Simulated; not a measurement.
System: As²⁵⁺ (Z = 33, 8 electrons), configuration [He] 2s2 2p4. Method: scalar-relativistic Kohn-Sham, PBE, spin-unpolarised, spherical densities, finite nucleus; computed with the in-house radial solver.

Wanted: the number of electrons inside radius r (solid) and the radial density 4πr²ρ (dashed).

The count levels off at 8 electrons. Half of them lie within 0.137 bohr, 90 % within 0.265 bohr and 99 % within 0.394 bohr. The radial density has a minimum at 0.0774 bohr, where the count stands at 2.2; this parts the shells that the density resolves.

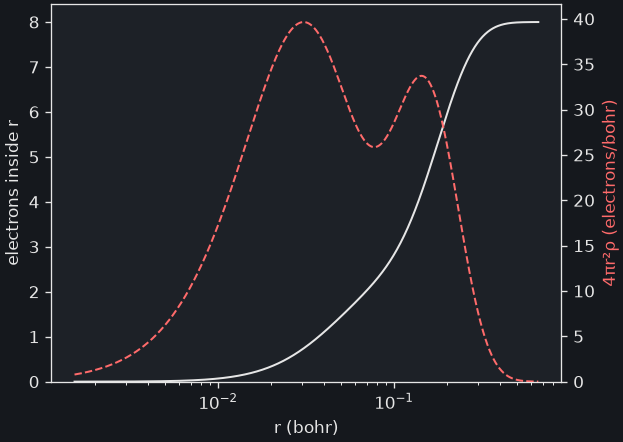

Timing: the run behind this took 0.06 s of wall time on one thread (processor not recorded).
